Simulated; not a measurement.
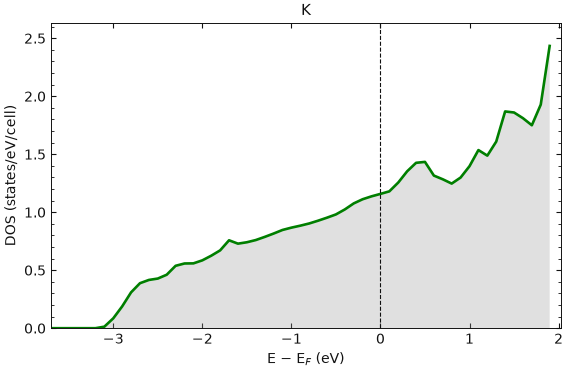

Density of states. Energies are counted from the Fermi level.

System: K, space group I4_1/amd (No. 141), 2 atoms in the primitive cell.

```cif
data_structure
_symmetry_space_group_name_H-M 'P 1'
_symmetry_Int_Tables_number 1
_cell_length_a 8.6306
_cell_length_b 8.6306
_cell_length_c 8.6306
_cell_angle_alpha 150.353
_cell_angle_beta 150.353
_cell_angle_gamma 42.424
_cell_volume 156.92
loop_
_atom_site_label
_atom_site_type_symbol
_atom_site_fract_x
_atom_site_fract_y
_atom_site_fract_z
_atom_site_occupancy
K1 K 0.50000 0.50000 0.00000 1
K2 K 0.25000 0.75000 0.50000 1
```

Computed with an electronic-structure code: r2SCAN0 with D4 dispersion, built-in PAW, no spin polarisation, no spin-orbit coupling, 6×6×6 k mesh in the self-consistent step, 500 eV cutoff, Gaussian smearing of 0.01 eV.

Question: What is the density of states at the Fermi level?

Answer: It is a metal. The density of states at the Fermi level is about 1.2 per eV and cell (mean within 0.25 eV), or 0.58 per atom.

The density of states comes from the program's own step for it, whose mesh and broadening can differ from those of the self-consistent step. The PAW data sets were made with another functional. The k mesh is thin for exact exchange. Unscreened exact exchange wrongly thins out the states at the Fermi level of a metal. This isn't the form of K at room conditions, which is bcc. The k mesh is thin for a density of states, so fine features aren't converged.

Time and hardware: the run behind this (2 atoms in its input) took 4.4 min (wall time) on 2 threads of Arm Neoverse V1. The host was shared, so the time is rough. The program was a development build.
